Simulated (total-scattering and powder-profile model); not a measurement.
# Reading crystallite size from peak widths: ZnCu

ZnCu, cubic, space group Pm3̄m (No. 221), a = 2.945 Å. The lines were simulated for neutrons of 1.5402 Å with everything equal but the crystallites: large ones, ones of 100 nm and 12 nm, and ones with a microstrain of 0.2 %. The left panel shows the shape that the simulation gives one line, without its neighbours; the right one shows the widths of all lines.

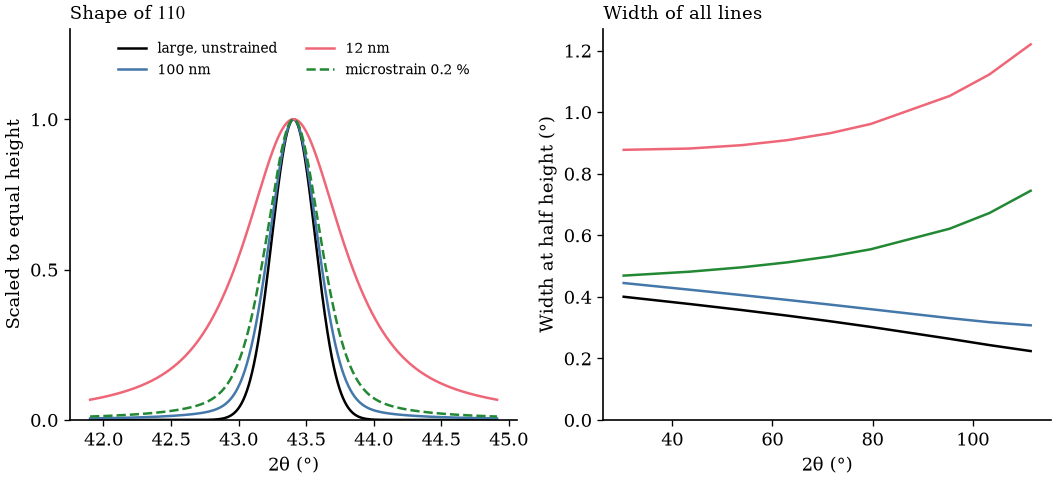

(110) at 43.4° is 0.377° wide for large, unstrained crystallites, which is the instrument's share, and 0.882° for crystallites of 12 nm. Scherrer's formula D = 0.9λ/(β cos θ), with the difference of 0.505° as β, gives 16.9 nm against the 12 nm put in; the two widths don't simply add, since the instrument's part is Gaussian and that of the size Lorentzian. Microstrain, a spread of the lattice constants, broadens lines by 4ε tan θ and so acts most at high angles (0.469° to 0.745° wide over this range at 0.2 %), while the size broadens them by 1/cos θ, nearly evenly at low angles. That difference tells the two apart.
